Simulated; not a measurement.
# KVF3: magnetic order and moments, part 4 of 4

Aim, for KVF3: find which magnetic order is lowest.

DFT PBE, scalar-relativistic, plane waves, PAW for the base; runs at other levels say so in their headings and inputs. Earlier steps stand in the parts before.

## (7) Magnetic start with U = 5 eV: antiferromagnetic, doubled cell, propagation vector (1/2, 1/2, 1/2)

input.yaml

```yaml
crystal:
  lattice:
    - [4.131, 0.0, 4.131]
    - [0.0, 4.131, 4.131]
    - [0.0, 0.0, 8.262]
  atoms:
    - { symbol: K, position: [0.0, 0.0, 0.0] }
    - { symbol: V, position: [0.5, 0.5, 0.75], spin: 2.0 }
    - { symbol: F, position: [0.5, 0.5, 0.5] }
    - { symbol: F, position: [0.0, 0.5, 0.0] }
    - { symbol: F, position: [0.5, 0.0, 0.0] }
    - { symbol: K, position: [0.0, 0.0, 0.5] }
    - { symbol: V, position: [0.5, 0.5, 0.25], spin: -2.0 }
    - { symbol: F, position: [0.5, 0.5, 0.0] }
    - { symbol: F, position: [0.0, 0.5, 0.5] }
    - { symbol: F, position: [0.5, 0.0, 0.5] }
basis:
  ecutwfc: 420
kpoints:
  mp_grid: { grid: [8, 8, 4] }
hamiltonian:
  xc: pbe
  hubbard: { sites: [{ species: V, l: d, u_eff: 5.0 }] }
scf:
  occupations: { method: gaussian, width: 0.05 }
output:
  forces: true
  stress: true
  eigenvalues: true
  populations: true
magnetization:
  spin_polarized: true
```

Started as:

```
$ dft run input.yaml --threads 1 --pin off --max-ram 2560MiB --backend cpu --events-out ev --progress --plain --runs-dir out
```

Output:

```text
Warning: RAYON_NUM_THREADS=1 ignored (pool sized by the plan → 1); use --threads N
K: projections on atomic orbitals take those of the free atom [Ne] 3s2 3p6 4s1, of charge +0.00 (hamiltonian.pseudopotentials.projection_atoms); the dataset's partial waves leave at most 2.3e-7 of an orbital's norm unspanned inside its sphere
V: projections on atomic orbitals take those of the free atom [Ne] 3s2 3p6 3d3 4s2, of charge +0.00 (hamiltonian.pseudopotentials.projection_atoms); the dataset's partial waves leave at most 5.8e-7 of an orbital's norm unspanned inside its sphere
F: projections on atomic orbitals take those of the free atom [He] 2s2 2p5, of charge +0.00 (hamiltonian.pseudopotentials.projection_atoms); the dataset's partial waves leave at most 1.6e-8 of an orbital's norm unspanned inside its sphere
Engine: dft, x86_64-unknown-linux-gnu
Pseudopotentials: kind: paw
Pseudopotential: K, paw, valence charge 9, recommended cutoff 420 eV (normal), K.paw
Pseudopotential: V, paw, valence charge 13, recommended cutoff 420 eV (normal), V.paw
Pseudopotential: F, paw, valence charge 7, recommended cutoff 420 eV (normal), F.paw
Functional definition: PBE
  parameter kappa = 0.804
  parameter beta = 0.06672455060314922
  exchange = pbe_x(kappa = kappa, mu = beta*pi^2/3)
  correlation = pbe_c(beta = beta)
Crystal: 10 atoms, lattice volume = 140.992 Å³
Basis set: ecut = 420 eV, 2733 PW (Γ), exchange–correlation on 80×80×120 points (8 copies of the dense FFT grid, shifted against one another)
Bands: 55, of which v1, the nominal top of the filled ones, is band 43 counted from 1 (42 counted from 0)
Symmetry: 48 space group operations
Space group: Fm-3m (ITA 225), of the structure as read, at distance tolerance 5.2e-5 Å
Magnetic group: BNS 225.121 (UNI 1623), of the structure as read, at distance tolerance 5.2e-5 Å
k-points: 19 of 256
Non-local potential: K, projectors of the file, l = 0: 3, l = 1: 2, l = 2: 2
Non-local potential: V, projectors of the file, l = 0: 3, l = 1: 2, l = 2: 3, l = 3: 1
Non-local potential: F, projectors of the file, l = 0: 2, l = 1: 2, l = 2: 1
PAW form: soft (Blöchl's): semilocal exchange-correlation on the pseudo side does not see the compensation charge
PAW one-centre angular grid: K, 110 points (default); XC on 64 Gauss nodes
PAW one-centre angular grid: V, 590 points (default); XC on 64 Gauss nodes
PAW one-centre angular grid: F, 110 points (default); XC on 64 Gauss nodes
Initial density: superposition of atomic densities (chi_scale 0.1, normalization cell, long waves kept (reshape's long-wave potential 0.00 eV rms))
Starting moments: Σ|m| = 4 μB on 2 of 10 sites
Starting magnetic order: antiferromagnet; a translation exchanges its spin sublattices: spin-degenerate at every k-point
Initial wavefunctions: pseudopotential atomic-orbital guess
Functional: x = pbe(κ = 0.804, μ = 0.2195149727645171), c = pbe(β = 0.06672455060314922)
SCF iter   1: F=—  HF=-13768.902108 eV  |F-HF|=—  |Δ(HF+E_count)|=         —  Δρ=1.42e-1 (↑1.42e-1 ↓1.42e-1)  dr2=9.43e1  dr2_m=3.62e0  M=0.000 μB ∫|m|=6.705 μB  β_m=1.00  ethr=3.10e-3  ⟨swp⟩=6.6  Hψ=4013  notcnv=0  defer=7
preconditioner: auto → Resta (q_TF=auto, 2.513 Å⁻¹)  ε∞=5.6  [insulator: Δε(μ)=0.294 eV  Ē_g=11.881 eV  σ=0.050 eV  W_gap=1.00  n_scr=26 (ndim 8)  ℏωp=25.4 eV  f_vac=0.000  D(μ)=0.00/eV (n_scr^D=0)  ε∞_Penn≈5.6]
spin=Collinear: Resta preconditioning applied to the charge; magnetization (m = ρ↑ − ρ↓) channel mixes plain (no charge-response kernel on spin).
SCF iter   2: F=—  HF=-13754.617761 eV  |F-HF|=—  |Δ(HF+E_count)|=    1.43e1  Δρ=3.03e-2 (↑3.03e-2 ↓3.03e-2)  dr2=4.46e0  dr2_m=2.12e-1  M=0.000 μB ∫|m|=6.260 μB  β_m=1.00  ethr=3.10e-3  ⟨swp⟩=4.0  Hψ=2784  notcnv=0  defer=101
SCF iter   3: F=—  HF=-13756.006522 eV  |F-HF|=—  |Δ(HF+E_count)|=    1.39e0  Δρ=1.91e-2 (↑1.91e-2 ↓1.91e-2)  dr2=1.78e0  dr2_m=3.02e-2  M=0.000 μB ∫|m|=6.176 μB  β_m=1.00  ethr=3.10e-3  ⟨swp⟩=2.7  Hψ=1432  notcnv=0  defer=95
SCF iter   4: F=—  HF=-13756.559025 eV  |F-HF|=—  |Δ(HF+E_count)|=   5.53e-1  Δρ=6.99e-3 (↑6.99e-3 ↓6.99e-3)  dr2=1.42e-1  dr2_m=1.04e-2  M=0.000 μB ∫|m|=6.100 μB  β_m=0.30  ethr=2.07e-3  ⟨swp⟩=3.9  Hψ=2301  notcnv=0  defer=93
SCF iter   5: F=—  HF=-13757.130540 eV  |F-HF|=—  |Δ(HF+E_count)|=   5.72e-1  Δρ=3.46e-3 (↑3.46e-3 ↓3.46e-3)  dr2=3.77e-2  dr2_m=3.41e-3  M=0.000 μB ∫|m|=6.081 μB  β_m=1.00  ethr=1.65e-4  ⟨swp⟩=3.4  Hψ=1268  notcnv=0  defer=93
SCF iter   6: F=—  HF=-13757.422317 eV  |F-HF|=—  |Δ(HF+E_count)|=   2.92e-1  Δρ=1.24e-3 (↑1.24e-3 ↓1.24e-3)  dr2=3.97e-3  dr2_m=1.18e-4  M=0.000 μB ∫|m|=6.066 μB  β_m=1.00  ethr=4.39e-5  ⟨swp⟩=2.9  Hψ=1941  notcnv=0  defer=84
SCF iter   7: F=—  HF=-13757.561285 eV  |F-HF|=—  |Δ(HF+E_count)|=   1.39e-1  Δρ=6.11e-4 (↑6.11e-4 ↓6.11e-4)  dr2=1.60e-3  dr2_m=6.88e-5  M=0.000 μB ∫|m|=6.050 μB  β_m=0.30  ethr=4.62e-6  ⟨swp⟩=2.9  Hψ=1940  notcnv=0  defer=84
SCF iter   8: F=—  HF=-13757.631348 eV  |F-HF|=—  |Δ(HF+E_count)|=   7.01e-2  Δρ=4.26e-4 (↑4.26e-4 ↓4.26e-4)  dr2=6.65e-4  dr2_m=7.00e-5  M=0.000 μB ∫|m|=6.041 μB  β_m=0.30  ethr=1.87e-6  ⟨swp⟩=2.7  Hψ=1432  notcnv=0  defer=84
SCF iter   9: F=—  HF=-13757.666540 eV  |F-HF|=—  |Δ(HF+E_count)|=   3.52e-2  Δρ=2.88e-4 (↑2.88e-4 ↓2.88e-4)  dr2=1.13e-4  dr2_m=6.11e-5  M=0.000 μB ∫|m|=6.035 μB  β_m=0.30  ethr=7.73e-7  ⟨swp⟩=2.0  Hψ=2085  notcnv=0  defer=84
SCF iter  10: F=—  HF=-13757.684434 eV  |F-HF|=—  |Δ(HF+E_count)|=   1.79e-2  Δρ=2.14e-4 (↑2.14e-4 ↓2.14e-4)  dr2=2.49e-5  dr2_m=5.04e-5  M=0.000 μB ∫|m|=6.030 μB  β_m=0.30  ethr=1.31e-7  ⟨swp⟩=2.0  Hψ=1802  notcnv=0  defer=84
Mixer restart at iter 10: flushing history
spin-set hold released at iteration 10 (site moments contracting): the magnetisation degrees of freedom join the quasi-Newton model from the next iteration; the mixer history was flushed
SCF iter  11: F=—  HF=-13757.693601 eV  |F-HF|=—  |Δ(HF+E_count)|=   9.17e-3  Δρ=2.02e-4 (↑2.02e-4 ↓2.02e-4)  dr2=4.18e-5  dr2_m=4.07e-5  M=0.000 μB ∫|m|=6.026 μB  β_m=0.65  ethr=2.90e-8  ⟨swp⟩=2.0  Hψ=1786  notcnv=0  defer=84
SCF iter  12: F=—  HF=-13757.703114 eV  |F-HF|=—  |Δ(HF+E_count)|=   9.51e-3  Δρ=1.02e-4 (↑1.02e-4 ↓1.02e-4)  dr2=2.16e-5  dr2_m=4.96e-6  M=0.000 μB ∫|m|=6.015 μB  β_m=0.71  ethr=2.90e-8  ⟨swp⟩=3.0  Hψ=2194  notcnv=0  defer=84
SCF iter  13: F=—  HF=-13757.703114 eV  |F-HF|=—  |Δ(HF+E_count)|=   7.11e-7  Δρ=4.19e-5 (↑4.19e-5 ↓4.19e-5)  dr2=7.39e-6  dr2_m=9.35e-7  M=0.000 μB ∫|m|=6.014 μB  β_m=0.78  ethr=2.51e-8  ⟨swp⟩=2.4  Hψ=1885  notcnv=0  defer=78
SCF iter  14: F=—  HF=-13757.703115 eV  |F-HF|=—  |Δ(HF+E_count)|=   2.61e-7  Δρ=1.65e-5 (↑1.65e-5 ↓1.65e-5)  dr2=1.20e-6  dr2_m=4.97e-8  M=0.000 μB ∫|m|=6.013 μB  β_m=0.85  ethr=8.59e-9  ⟨swp⟩=2.0  Hψ=1556  notcnv=0  defer=78
SCF iter  15: F=—  HF=-13757.703114 eV  |F-HF|=—  |Δ(HF+E_count)|=   1.44e-7  Δρ=3.65e-6 (↑3.65e-6 ↓3.65e-6)  dr2=1.21e-7  dr2_m=1.55e-9  M=0.000 μB ∫|m|=6.013 μB  β_m=0.92  ethr=1.40e-9  ⟨swp⟩=2.0  Hψ=1363  notcnv=0  defer=78
SCF iter  16: F=-13757.703114 eV  HF=-13757.703114 eV  |F-HF|=3.15e-9  |Δ(HF+E_count)|=   9.74e-9  Δρ=1.44e-6 (↑1.44e-6 ↓1.44e-6)  dr2=9.55e-9  dr2_m=5.97e-10  M=0.000 μB ∫|m|=6.013 μB  ethr=1.16e-10  ⟨swp⟩=11.7  Hψ=4519  notcnv=0
SCF 1 converged in 16 iterations: F = -13757.703114 eV  dr2 = 9.55e-9
Symmetry: 8 space group operations
k-points: 46 of 256
Initial density: read from a saved state, or passed on in memory by an earlier SCF of this step, an earlier step, the calling program or the single point that the run made first
Starting moments: Σ|m| = 4 μB on 2 of 10 sites; this step starts from the density that it was given
Initial wavefunctions: those read from a saved state, or passed on in memory by an earlier step or the calling program
the translation (0, 0, 0.5) carries every atom to within crystal.symmetry.tolerance of an atom of its element with the starting moment reversed, but both spin channels are solved: the run starts from a saved state that isn't shown to keep it, or this solve from the single point that its walk made first
iter 1 solved again at ethr=1.11e-11 eV; its pass at ethr=1.16e-6 eV (dr2=9.54e-9 eV) is discarded
SCF iter   1: F=—  HF=-13757.703114 eV  |F-HF|=—  |Δ(HF+E_count)|=         —  Δρ=1.44e-6 (↑1.44e-6 ↓1.44e-6)  dr2=9.54e-9  dr2_m=5.95e-10  M=0.000 μB ∫|m|=6.013 μB  ethr=1.11e-11  ⟨swp⟩=1.0  Hψ=21252  notcnv=0
preconditioner: auto → Resta (q_TF=auto, 2.513 Å⁻¹)  ε∞=3.6  [insulator: Δε(μ)=3.929 eV  Ē_g=15.841 eV  σ=0.050 eV  W_gap=1.00  n_scr=26 (ndim 8)  ℏωp=25.4 eV  f_vac=0.060  D(μ)=0.00/eV (n_scr^D=0)  ε∞_Penn≈3.6]
spin=Collinear: Resta preconditioning applied to the charge; magnetization (m = ρ↑ − ρ↓) channel mixes plain (no charge-response kernel on spin).
SCF converged after 16 iterations
Magnetization: 0.0000 μB (43.0000 up, 43.0000 down)
Absolute magnetization: 6.0040 μB (∫|ρ↑−ρ↓|, with the PAW one-centre terms)
Spin contamination: 2.9941 ħ² per cell (⟨S²⟩ above its minimum at these occupations)
Per-site moments (μB) at R_I (Å): [(-1.5018358479476085e-16, 1.2049364716461717), (2.2495774538078948, 0.85201875), (-4.564733430866577e-16, 0.85201875), (-4.854330994868232e-17, 0.85201875), (-2.2566654208896946e-17, 0.85201875), (1.501835847947609e-16, 1.2049364716461717), (-2.2495774538078948, 0.85201875), (4.3449425358315164e-16, 0.85201875), (4.8543309948682414e-17, 0.85201875), (2.2566654208896937e-17, 0.85201875)]
Free energy (F): -13757.703114 eV
Harris-Foulkes:  -13757.703114 eV  (|F-HF|=3.15e-9)
Internal energy: -13757.703114 eV  (E = F + TS)
E sigma→0 (E₀):  -13757.703114 eV
Fermi energy:    8.176709 eV
--- Per-component energies (eV) ---
  E_band       = -828.375524
  E_kinetic    = 2422.977412
  E_local      = -7375.272730  (includes V_loc(G=0)·N_el)
  E_nonlocal   = 391.222908
  E_hartree    = 2941.012672
  E_xc         = -1009.086769
  E_vxc        = -1272.529186  (∫ρ·V_xc dr)
  E_hubbard    = 2.264163  (on-site DFT+U / exact-exchange correction)
  E_vhub       = -12.843326  (the Hubbard potential's part of the band-sum identity)
  E_paw        = -5003.250700  (= ΣΔE_a)
  E_vpaw       = -863.975427  (= ΣTr[D̂ρ^β])
  E_aug_tail   = 0.012834  (compensation charges beyond the density's cutoff)
  E_ewald      = -6127.582904
  E_smearing   = -0.000000  (= −TS)
  E_closure    = -0.000000  (closes the sum)
  Σ components = -13757.703114   (vs F -13757.703114, Δ=0.00e0)
--- Forces (eV/Å), atoms counted from 1 ---
  atom   1  K      0.00000000     0.00000000     0.00000000
  atom   2  V      0.00000000     0.00000000     0.00000000
  atom   3  F      0.00000000    -0.00000000     0.00000000
  atom   4  F      0.00000000    -0.00000000     0.00000000
  atom   5  F      0.00000000     0.00000000     0.00000000
  atom   6  K     -0.00000000    -0.00000000     0.00000000
  atom   7  V      0.00000000    -0.00000000     0.00000000
  atom   8  F      0.00000000    -0.00000000    -0.00000000
  atom   9  F     -0.00000000    -0.00000000     0.00000000
  atom  10  F      0.00000000    -0.00000000     0.00000000
  max |Σ_I F_I| component: 2.57e-28 eV/Å
--- Stress (GPa, compression-positive) ---
        5.550414       0.000000       0.000000
       -0.000000       5.550414       0.000000
        0.000000       0.000000       5.550414
  P = ⅓ Tr σ = 5.5504 GPa (55.504 kbar)
--- Band table (eV; the first three rows and the last of 38) ---
  k-point 0 ↑: bands = ["-56.5527", "-53.8811", "-30.4948", "-30.4948", "-30.4948", "-27.8676", "-27.8676", "-27.8676", "-22.6925", "-22.6578", "-16.7114", "-16.2485", "-16.2485", "-16.2485", "-16.2340", "-16.2340", "-6.3073", "-6.3073", "-6.3073", "-6.1708", "-6.1708", "-6.1708", "-0.0451", "1.1556", "1.1556", "1.1556", "1.2571", "1.2571", "1.2571", "1.2974", "1.2974", "2.5720", "2.5720", "2.5720", "2.7688", "2.7688", "2.7688", "3.1157", "3.1157", "3.1157", "5.9906", "5.9906", "5.9906", "10.1404", "11.9943", "11.9943", "13.1632", "13.1632", "13.3861", "13.3861", "13.3861", "13.4631", "13.4631", "13.4631", "14.3346"]
  k-point 1 ↑: bands = ["-56.5527", "-53.8811", "-30.4949", "-30.4947", "-30.4947", "-27.8679", "-27.8676", "-27.8676", "-22.6860", "-22.6619", "-16.6534", "-16.3263", "-16.2482", "-16.2482", "-16.2333", "-16.2333", "-6.2746", "-6.2746", "-6.2388", "-6.1776", "-6.1776", "-6.1470", "0.1727", "1.0309", "1.1877", "1.2327", "1.2327", "1.3132", "1.3132", "1.3585", "1.3585", "2.3402", "2.3424", "2.3424", "2.6481", "2.7088", "2.7088", "2.9663", "2.9663", "3.0325", "6.0375", "6.0617", "6.0617", "10.8522", "12.1785", "12.1785", "13.2021", "13.3113", "13.3113", "13.5418", "13.5418", "13.6547", "13.8306", "13.8306", "14.2573"]
  k-point 2 ↑: bands = ["-56.5527", "-53.8811", "-30.4949", "-30.4945", "-30.4945", "-27.8681", "-27.8675", "-27.8675", "-22.6754", "-22.6701", "-16.5016", "-16.4977", "-16.2479", "-16.2479", "-16.2327", "-16.2327", "-6.2183", "-6.2183", "-6.2078", "-6.2078", "-6.1460", "-6.1458", "0.5710", "0.6988", "1.2876", "1.2876", "1.3135", "1.3621", "1.3621", "1.5568", "1.5568", "1.7658", "2.0016", "2.0016", "2.7389", "2.7389", "2.7402", "2.7402", "2.8348", "2.8384", "6.0798", "6.1258", "6.1258", "12.3071", "12.4115", "12.4115", "12.4534", "13.3011", "13.3011", "13.4427", "13.7505", "13.7505", "14.3070", "14.3070", "14.3982"]
  k-point 18 ↓: bands = ["-56.5523", "-53.8807", "-30.4949", "-30.4949", "-30.4946", "-27.8678", "-27.8678", "-27.8677", "-22.6719", "-22.6719", "-16.5005", "-16.4949", "-16.2553", "-16.2553", "-16.2412", "-16.2316", "-6.2081", "-6.2080", "-6.1888", "-6.1888", "-6.1284", "-6.1226", "0.5672", "0.6553", "1.1327", "1.1327", "1.3292", "1.3322", "1.5015", "1.5015", "1.7017", "2.2350", "2.2350", "2.2729", "2.3697", "2.3697", "2.4338", "2.4435", "2.8681", "2.8681", "6.1137", "6.1137", "6.2110", "12.0029", "12.2201", "12.9485", "13.3436", "13.3436", "13.4800", "13.5016", "13.5016", "13.7095", "14.2030", "14.4148", "14.4723"]
Occupation matrices written to <dir>
--- Löwdin populations: 10 sites ---
  site symbol       q [e]    m [muB]
     0      K      8.1674     0.0000
     1      V     11.7698     2.9381
     2      F      7.6417     0.0000
     3      F      7.6417     0.0000
     4      F      7.6417     0.0000
     5      K      8.1674     0.0000
     6      V     11.7698    -2.9381
     7      F      7.6417     0.0000
     8      F      7.6417     0.0000
     9      F      7.6417     0.0000
  spilling = 0.003201 (of n_electrons = 86.000000)
```

Wall time 25 s (1 thread of Intel Xeon 6975P-C (Granite Rapids), shared host); peak memory 1.5 GiB.

Result: -1375.7703 eV/atom at zero smearing, pressure 5.55 GPa and a gap of 3.93 eV on the mesh. Site moments in spheres: V +2.25, V -2.25 μB; cell moment 0.00 μB.

## (8) Which state is lowest with U = 5 eV

All runs keep the base geometry. A propagation vector, in units of the reciprocal vectors, doubles the cell. Energies are extrapolated to zero smearing. The moments by site are integrated in spheres around the atoms, sized by the neighbour distance.

| start | ends | energy above the lowest (meV/atom) | site moments (μB) | gap on the mesh (eV) | pressure (GPa) | CPU time |
| --- | --- | --- | --- | --- | --- | --- |
| antiferromagnetic, doubled cell, propagation vector (1/2, 1/2, 1/2) | antiferromagnetic | 0.00 | V +2.25, V -2.25 | 3.93 | 5.6 | 25 s |
| ferromagnetic | ferromagnetic | 4.86 | V +2.25 | 3.18 | 5.8 | 15 s |

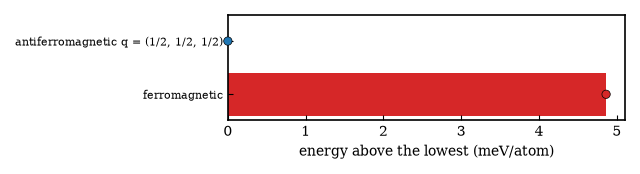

Energy of the state reached from each start; grey ends non-magnetic, red ferromagnetic, blue antiferromagnetic, green ferrimagnetic.

## (9) What came out

The summary covers parts 1 to 4.

| quantity | value |
| --- | --- |
| lowest state with U = 3 eV | antiferromagnetic; moments V +2.23, V -2.23 μB; gap 2.98 eV |
| lowest state with U = 5 eV | antiferromagnetic; moments V +2.25, V -2.25 μB; gap 3.93 eV |

What this shows: The lowest state with U = 3 eV is antiferromagnetic, with site moments V +2.23, V -2.23 μB; the best ferromagnetic state lies 6.90 meV/atom higher. The lowest state with U = 5 eV is antiferromagnetic, with site moments V +2.25, V -2.25 μB; the best ferromagnetic state lies 4.86 meV/atom higher. The states are those that the runs reached from these starts; a lower one can exist. Other magnetic orders or occupations could lie lower; they were not searched in full.
